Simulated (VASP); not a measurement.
# Counting the atoms in a cell of CeSn₃

CeSn₃ in the cubic space group Pm3̄m, with a = 4.718 Å. Cell and atoms were relaxed with PBE in VASP.

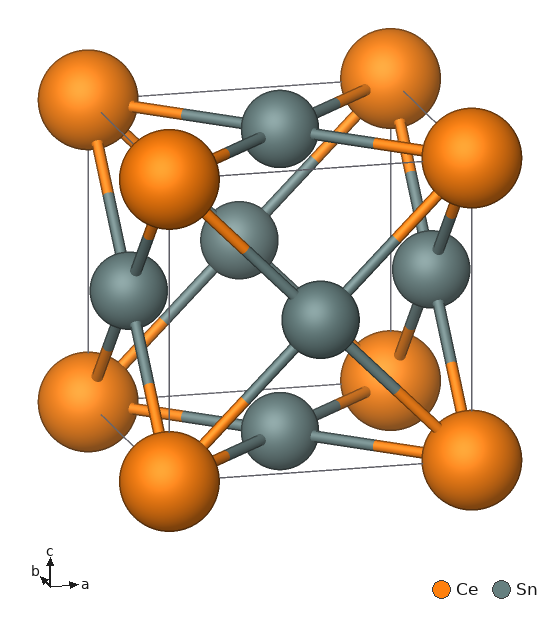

The picture shows more atoms than one cell owns: a corner is shared by eight cells, an edge by four and a face by two. That gives:

| element | place | drawn | share of each | atoms |
| --- | --- | --- | --- | --- |
| Ce | at a corner | 8 | 1/8 | 1 |
| Sn | on a face | 6 | 1/2 | 3 |

So the cell holds 1 Ce and 3 Sn, which is one formula unit of CeSn₃.

Its volume is 105.01 Å³ and the atoms in it weigh 496.25 u, so the density is 496.25 × 1.6605 / 105.01 = 7.85 g/cm³.

Measured cost: 4 min on 8 MPI ranks of Intel Xeon Platinum 8488C (Sapphire Rapids), shared host (VASP, cell relaxation, PBE, spin-polarised, CeSn3, 4 atoms, k-mesh 8×8×8, cutoff 450 eV).
